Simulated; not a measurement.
## LiTiO2 (I4_1/amd): relaxation for a chemical potential

Wanted: LiTiO2 (I4_1/amd) at rest, in the settings of the defect cells.

Calculated with an electronic-structure code; plane-wave PAW DFT, PBEsol; relaxation of a reference phase for chemical potentials; PAW set soft_1.

## (1) Starting point

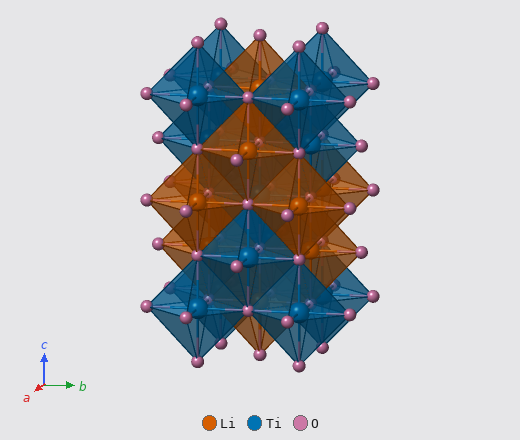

Start, viewed slightly off an axis; lithium orange, titanium blue, oxygen pink. This picture shows the conventional cell, with its axes. Some periodic images of atoms are drawn too.

## (2) Reference phase

Lattice and positions are set free, within the symmetry that the program keeps.

The input, pbesol/input.yaml:

```yaml
crystal:
  lattice:
    - [-2.0230372, 2.0230372, 4.2076818]
    - [2.0230372, -2.0230372, 4.2076818]
    - [2.0230372, 2.0230372, -4.2076818]
  atoms:
    - { symbol: Li, position: [0.5, 0.5, 0.0] }
    - { symbol: Li, position: [0.25, 0.75, 0.5] }
    - { symbol: Ti, position: [0.0, 0.0, 0.0] }
    - { symbol: Ti, position: [0.75, 0.25, 0.5] }
    - { symbol: O, position: [0.24982148, 0.24982148, 0.0] }
    - { symbol: O, position: [0.50017852, 0.00017852, 0.5] }
    - { symbol: O, position: [0.99982148, 0.49982148, 0.5] }
    - { symbol: O, position: [0.75017852, 0.75017852, 0.0] }
basis:
  ecutwfc: 420
  xc_grid: 2
hamiltonian:
  xc: pbesol
  pseudopotentials: { kind: paw, paw: { folder: soft_1 }, xc_functional: pbe }
kpoints:
  mp_grid: { grid: [13, 13, 13] }
scf:
  occupations: { method: fermi_dirac, width: 0.05 }
  max_iter: 150
output:
  forces: true
  stress: true
relax:
  f_tol: 0.01
  max_steps: 60
  cell: {}
checkpoint:
  write: "../pbesol.run"
  compress: false
  write_wavefunctions: false
  write_every: 100000
```

Launch:

```
$ dft run input.yaml --threads 4 --pin off --max-ram 7536MiB --backend cpu --events-out ev --progress --plain --runs-dir out
```

Numbers of over 12 decimals in the logs are rounded to 6 here.

What it wrote:

```text
[... repeated set-up lines and file paths are left out, and long positions are rounded to six places ...]
Engine: dft, aarch64-unknown-linux-gnu
Pseudopotentials: kind: paw
Pseudopotential: Li, paw, valence charge 3, recommended cutoff 420 eV (normal), soft_1/Li.paw
Pseudopotential: Ti, paw, valence charge 12, recommended cutoff 420 eV (normal), soft_1/Ti.paw
Pseudopotential: O, paw, valence charge 6, recommended cutoff 420 eV (normal), soft_1/O.paw
Functional definition: PBEsol
  exchange = pbesol_x
  correlation = pbesol_c
Crystal: 8 atoms, lattice volume = 68.883 Å³
Basis set: ecut = 420 eV, 1363 PW (Γ), exchange–correlation on 72×72×72 points (8 copies of the dense FFT grid, shifted against one another)
Bands: 35, of which v1, the nominal top of the filled ones, is band 27 counted from 1 (26 counted from 0)
Symmetry: 16 space group operations
Space group: I41/amd (ITA 141), of the structure as read, at distance tolerance 4.1e-5 Å
k-points: 196 of 2197
Non-local potential: Li, projectors of the file, l = 0: 3, l = 1: 2, l = 2: 1
Non-local potential: Ti, projectors of the file, l = 0: 3, l = 1: 2, l = 2: 3, l = 3: 1
Non-local potential: O, projectors of the file, l = 0: 2, l = 1: 2, l = 2: 1
PAW form: soft (Blöchl's): semilocal exchange-correlation on the pseudo side does not see the compensation charge
PAW frozen core: Ti, regenerated for the run's functional, and the local potential with it (the file was generated under x = pbe(κ = 0.804, μ = 0.219515), c = pbe(β = 0.066725))
PAW frozen core: O, regenerated for the run's functional, and the local potential with it (the file was generated under x = pbe(κ = 0.804, μ = 0.219515), c = pbe(β = 0.066725))
PAW one-centre angular grid: Li, 110 points (default); XC on 64 Gauss nodes
PAW one-centre angular grid: Ti, 590 points (default); XC on 64 Gauss nodes
PAW one-centre angular grid: O, 110 points (default); XC on 64 Gauss nodes
Initial density: superposition of atomic densities (chi_scale 0.1, normalization cell, long waves kept (reshape's long-wave potential 0.00 eV rms))
Initial wavefunctions: pseudopotential atomic-orbital guess
Functional: x = pbesol(κ = 0.804, μ = 0.123457), c = pbesol(β = 0.046)
SCF iter   1: F=—  HF=-7609.161920 eV  |F-HF|=—  |Δ(HF+E_count)|=         —  Δρ=7.28e-2  dr2=3.30e0  ethr=3.10e-3  ⟨swp⟩=5.9  Hψ=24165  notcnv=0
preconditioner: auto → Kerker (q_TF=auto, 2.620 Å⁻¹)  [metal: Δε(μ)=0.002 eV  Ē_g=9.729 eV  σ=0.050 eV  W_gap=0.01  n_scr=14 (ndim 8)  ℏωp=26.1 eV  f_vac=0.000  D(μ)=2.27/eV (n_scr^D=14)]
SCF iter   2: F=—  HF=-7608.908366 eV  |F-HF|=—  |Δ(HF+E_count)|=   2.54e-1  Δρ=3.51e-2  dr2=8.71e-1  ethr=3.10e-3  ⟨swp⟩=2.0  Hψ=10019  notcnv=0  defer=127
SCF iter   3: F=—  HF=-7608.865480 eV  |F-HF|=—  |Δ(HF+E_count)|=   4.29e-2  Δρ=6.91e-3  dr2=5.06e-2  ethr=1.61e-3  ⟨swp⟩=2.0  Hψ=10143  notcnv=0  defer=127
SCF iter   4: F=—  HF=-7608.859667 eV  |F-HF|=—  |Δ(HF+E_count)|=   5.81e-3  Δρ=1.63e-3  dr2=3.85e-3  ethr=9.37e-5  ⟨swp⟩=2.1  Hψ=10126  notcnv=0  defer=185
SCF iter   5: F=—  HF=-7608.858886 eV  |F-HF|=—  |Δ(HF+E_count)|=   7.81e-4  Δρ=6.51e-4  dr2=4.42e-4  ethr=7.13e-6  ⟨swp⟩=2.0  Hψ=9154  notcnv=0  defer=185
SCF iter   6: F=—  HF=-7608.858777 eV  |F-HF|=—  |Δ(HF+E_count)|=   1.09e-4  Δρ=2.13e-4  dr2=3.16e-5  ethr=8.18e-7  ⟨swp⟩=3.0  Hψ=12851  notcnv=0  defer=185
SCF iter   7: F=—  HF=-7608.858773 eV  |F-HF|=—  |Δ(HF+E_count)|=   4.15e-6  Δρ=5.78e-5  dr2=1.33e-6  ethr=5.85e-8  ⟨swp⟩=2.0  Hψ=11697  notcnv=0  defer=185
SCF iter   8: F=-7608.858773 eV  HF=-7608.858773 eV  |F-HF|=5.72e-9  |Δ(HF+E_count)|=   2.35e-7  Δρ=1.07e-5  dr2=6.60e-8  ethr=1.85e-10  ⟨swp⟩=3.0  Hψ=24998  notcnv=0
SCF 1 converged in 8 iterations: F = -7608.858773 eV  dr2 = 6.60e-8
  greatest PAW one-centre occupation: 1.000 electrons in one spin orbital (limit 2), on the Li atom at site 1 (counted from 0), in its partial waves of l = 0
relax step   1: F+E_penalty+E_count = -7608.85877286 eV  Δ(F+E_penalty+E_count) = +0.000e0 eV  max|allowed force component| = 1.013e-1 eV/Å  Δτ_max = 0.0000 Å  P = -3.294 GPa  Ω = 68.883 Å³  (8 SCF iters, dr2 threshold 1.00e-7 eV, accepted)
[... the SCF cycles and remarks between the steps are left out from here to the last step ...]
relax step   2: F+E_penalty+E_count = -7608.87041617 eV  Δ(F+E_penalty+E_count) = -1.164e-2 eV  max|allowed force component| = 2.458e-2 eV/Å  Δτ_max = 0.0017 Å  P = -1.236 GPa  Ω = 68.226 Å³  energy of the carried Pulay correction = +1.910e-3 eV  (6 SCF iters, dr2 threshold 8.00e-7 eV, accepted)
relax step   3: F+E_penalty+E_count = -7608.87317777 eV  Δ(F+E_penalty+E_count) = -2.762e-3 eV  max|allowed force component| = 8.178e-3 eV/Å  Δτ_max = 0.0003 Å  P = +0.020 GPa  Ω = 67.816 Å³  energy of the carried Pulay correction = +3.113e-3 eV  (6 SCF iters, dr2 threshold 8.00e-7 eV, accepted)
relax step   4: F+E_penalty+E_count = -7608.87032317 eV  Δ(F+E_penalty+E_count) = +2.855e-3 eV  max|allowed force component| = 7.945e-3 eV/Å  Δτ_max = 0.0000 Å  P = -0.058 GPa  Ω = 67.816 Å³  stress off target by 8.76e-2 GPa  SCF on the basis re-selected at this cell (its energy is not comparable with the rows above)  (6 SCF iters)
relax step   5: F+E_penalty+E_count = -7608.87044412 eV  Δ(F+E_penalty+E_count) = -1.210e-4 eV  max|allowed force component| = 2.692e-3 eV/Å  Δτ_max = 0.0007 Å  P = +0.003 GPa  Ω = 67.783 Å³  energy of the carried Pulay correction = +9.792e-5 eV  (6 SCF iters, dr2 threshold 1.92e-8 eV, accepted)
iter 1 solved again at ethr=3.06e-8 eV; its pass at ethr=3.10e-3 eV (dr2=1.65e-5 eV) is discarded
SCF iter   1: F=—  HF=-7608.870363 eV  |F-HF|=—  |Δ(HF+E_count)|=         —  Δρ=4.32e-6  dr2=2.80e-9  ethr=3.06e-8  ⟨swp⟩=3.0  Hψ=41534  notcnv=0
SCF iter   2: F=—  HF=-7608.870363 eV  |F-HF|=—  |Δ(HF+E_count)|=   3.72e-7  Δρ=1.65e-6  dr2=5.15e-10  ethr=5.19e-12  ⟨swp⟩=3.1  Hψ=14440  notcnv=0
SCF iter   3: F=—  HF=-7608.870363 eV  |F-HF|=—  |Δ(HF+E_count)|=  1.71e-10  Δρ=9.60e-7  dr2=1.76e-10  ethr=1.00e-12  ⟨swp⟩=1.0  Hψ=6863  notcnv=0
iter 4 did not close the SCF: its close was put off for the readings that it lacked (scf_convergence_deferred on its scf_iter line)
SCF iter   4: F=-7608.870363 eV  HF=-7608.870363 eV  |F-HF|=9.09e-13  |Δ(HF+E_count)|=  9.00e-11  Δρ=4.90e-8  dr2=1.06e-12  ethr=1.00e-12  ⟨swp⟩=1.0  Hψ=6860  notcnv=0
iter 5 did not close the SCF: its close was put off for the readings that it lacked (scf_convergence_deferred on its scf_iter line)
SCF iter   5: F=-7608.870363 eV  HF=-7608.870363 eV  |F-HF|=9.09e-13  |Δ(HF+E_count)|=    0.00e0  Δρ=1.47e-8  dr2=1.72e-13  ethr=1.00e-12  ⟨swp⟩=1.0  Hψ=6860  notcnv=0
iter 6 did not close the SCF: its close was put off for the readings that it lacked (scf_convergence_deferred on its scf_iter line)
SCF iter   6: F=-7608.870363 eV  HF=-7608.870363 eV  |F-HF|=1.82e-12  |Δ(HF+E_count)|=  9.09e-13  Δρ=5.52e-9  dr2=1.18e-14  ethr=1.00e-12  ⟨swp⟩=1.0  Hψ=6860  notcnv=0
iter 7 did not close the SCF: its close was put off for the readings that it lacked (scf_convergence_deferred on its scf_iter line)
SCF iter   7: F=-7608.870363 eV  HF=-7608.870363 eV  |F-HF|=9.09e-13  |Δ(HF+E_count)|=  2.73e-12  Δρ=2.31e-9  dr2=3.63e-15  ethr=1.00e-12  ⟨swp⟩=1.0  Hψ=6860  notcnv=0
SCF iter   8: F=-7608.870363 eV  HF=-7608.870363 eV  |F-HF|=1.82e-12  |Δ(HF+E_count)|=  9.09e-13  Δρ=5.08e-10  dr2=1.40e-16  ethr=1.00e-12  ⟨swp⟩=1.5  Hψ=14640  notcnv=0
SCF 6 converged in 8 iterations: F = -7608.870363 eV  dr2 = 1.40e-16
relax step   6: F+E_penalty+E_count = -7608.87036291 eV  Δ(F+E_penalty+E_count) = +8.121e-5 eV  max|allowed force component| = 2.685e-3 eV/Å  Δτ_max = 0.0000 Å  P = +0.001 GPa  Ω = 67.783 Å³  stress off target by 1.35e-2 GPa  SCF on the basis re-selected at this cell (its energy is not comparable with the rows above)  (8 SCF iters)
basis re-selected at this cell: Δ(F+E_penalty+E_count) = +8.121e-5 eV, ΔP = -0.001 GPa vs the last step (what re-selecting the basis moved, of the pressure what is left beyond the Pulay correction that the steps carried, after the strain that the cell walked [...]
SCF converged after 8 iterations
Free energy (F): -7608.870363 eV
Harris-Foulkes:  -7608.870363 eV  (|F-HF|=1.82e-12)
Internal energy: -7608.851357 eV  (E = F + TS)
E sigma→0 (E₀):  -7608.860860 eV
Entropy (-TS):   -0.019006 eV (-2.376 meV/atom)
Fermi energy:    12.641265 eV
--- Per-component energies (eV) ---
  E_band       = -439.001387
  E_kinetic    = 1275.117405
  E_local      = -3073.710407  (includes V_loc(G=0)·N_el)
  E_nonlocal   = 294.693748
  E_hartree    = 1149.207082
  E_xc         = -536.490437
  E_vxc        = -683.382156  (∫ρ·V_xc dr)
  E_paw        = -2706.133696  (= ΣΔE_a)
  E_vpaw       = -550.137649  (= ΣTr[D̂ρ^β])
  E_aug_tail   = 0.003508  (compensation charges beyond the density's cutoff)
  E_ewald      = -4011.958480
  E_core_change = 0.419921  (= ΣΔE_core)
  E_smearing   = -0.019006  (= −TS)
  E_closure    = 0.000000  (closes the sum)
  Σ components = -7608.870363   (vs F -7608.870363, Δ=0.00e0)
--- Forces (eV/Å), atoms counted from 1 ---
  atom   1  Li    -0.00000000     0.00000000     0.00000000
  atom   2  Li    -0.00000000     0.00000000     0.00000000
  atom   3  Ti    -0.00000000    -0.00000000     0.00000000
  atom   4  Ti     0.00000000    -0.00000000     0.00000000
  atom   5  O      0.00000000     0.00000000     0.00268466
  atom   6  O      0.00000000     0.00000000    -0.00268466
  atom   7  O      0.00000000     0.00000000     0.00268466
  atom   8  O      0.00000000     0.00000000    -0.00268466
  max |Σ_I F_I| component: 4.34e-19 eV/Å
--- Stress (GPa, compression-positive) ---
        0.008987       0.000000       0.000000
        0.000000       0.008987      -0.000000
       -0.000000      -0.000000      -0.013498
  P = ⅓ Tr σ = 0.0015 GPa (0.015 kbar)
--- Relaxed structure (4 steps of the walk, 4 accepted, 2 SCFs on fresh bases) ---
  F+E_penalty+E_count = -7608.87036291 eV   max|allowed force component| = 2.685e-3 eV/Å   (the final SCF, on the basis selected at the relaxed cell)
  cell:  # Å, volume = 67.7827 Å³
    - [-2.013052, 2.013052, 4.181663]
    - [2.013052, -2.013052, 4.181663]
    - [2.013052, 2.013052, -4.181663]
  atoms:
    - { symbol: Li, position: [0.500000, 0.500000, 0] }
    - { symbol: Li, position: [0.250000, 0.75, 0.5] }
    - { symbol: Ti, position: [0, 0, 0] }
    - { symbol: Ti, position: [0.75, 0.250000, 0.5] }
    - { symbol: O, position: [0.249747, 0.249747, 0] }
    - { symbol: O, position: [0.500253, 0.000253, 0.5] }
    - { symbol: O, position: [0.999747, 0.499747, 0.500000] }
    - { symbol: O, position: [0.750253, 0.750253, 0] }
```

It took 37 s on 4 threads of Arm Neoverse V2, shared host; peak memory 0.66 GiB.

This run has no spin polarisation, although Ti can carry a moment.

The steps of the relaxation:

```
step  energy less that of the first step (eV)  largest force component (eV/Å)  pressure (GPa)  volume (Å³)
   1                                   0.0000                          0.1013           -3.29        68.88
   2                                  -0.0116                          0.0246           -1.24        68.23
   3                                  -0.0144                          0.0082            0.02        67.82
   4                                  -0.0116                          0.0079           -0.06        67.82
   5                                  -0.0117                          0.0027            0.00        67.78
  6*                                  -0.0116                          0.0027            0.00        67.78
```

Relaxation steps marked * repeat the geometry before them on a plane-wave basis chosen anew for their cell, so energy and pressure can jump there. The log counts 2 steps on a newly chosen plane-wave basis, not all of them marked here; energy and pressure can jump at such steps.

Forces are held to the 16 operations that the run works with; a distortion that breaks them can't arise in this run.

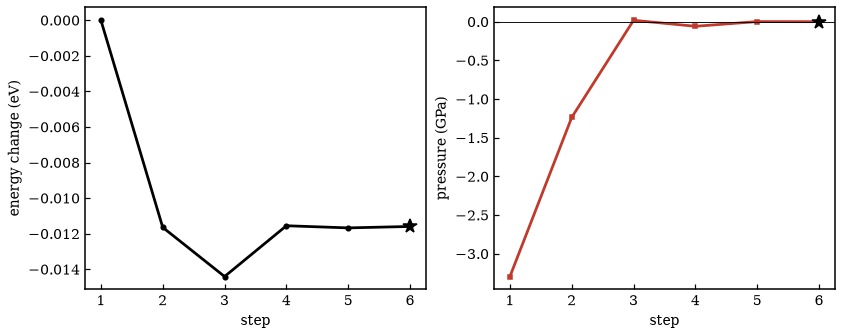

Energy and pressure along the relaxation. Stars mark steps on a basis chosen anew.

```
conventional cell, symmetrised  before  after  change
                         a (Å)   4.046  4.026  -0.5 %
                         b (Å)   4.046  4.026  -0.5 %
                         c (Å)   8.415  8.363  -0.6 %
              volume (Å³/atom)    8.61   8.47  -1.6 %
```

The relaxed structure:

```xyz
8
Lattice="-2.0131 2.0131 4.1817 2.0131 -2.0131 4.1817 2.0131 2.0131 -4.1817" Properties=species:S:1:pos:R:3 pbc="T T T"
Li    0.0000    0.0000    4.1817
Li    2.0131    0.0000    2.0908
Ti    0.0000    0.0000    0.0000
Ti    0.0000    2.0131    2.0908
O     0.0000    0.0000    2.0887
O     0.0000    2.0131    0.0021
O     0.0000    2.0131    4.1795
O     0.0000    0.0000    6.2746
```

This step gave:

| Item | Value |
| --- | --- |
| energy per atom on the program's zero | -951.1076 eV |

The relaxation ends with a largest force component of 0.0027 eV/Å and a pressure of 0.00 GPa.

## (3) What came out

| Quantity | Value |
| --- | --- |
| formation energy from Li (bcc), Ti (hcp) and O (O2 molecule) | -2.738 eV/atom |
| volume per atom, start and end | 8.61 and 8.47 Å³ |
| cell vectors at the end, lengths | 5.059, 5.059, 5.059 Å |

**Reading.** The cell shrank by 1.6 % in volume. The energy per atom is on the program's own zero and has a meaning only in differences between runs alike.

[Logs are printed without paths, hosts, clocks, repeated set-up lines and the standing remarks that a program may print on its own settings, such as how far it seeks lower states.]

[Elemental Th, Pa, Ac and Ra were run at their measured lattice, without relaxation.]

[Hosts, paths, dates, database ids (printed as entryN), source tags and the programs' standing remarks are cut or masked in the printed files.]
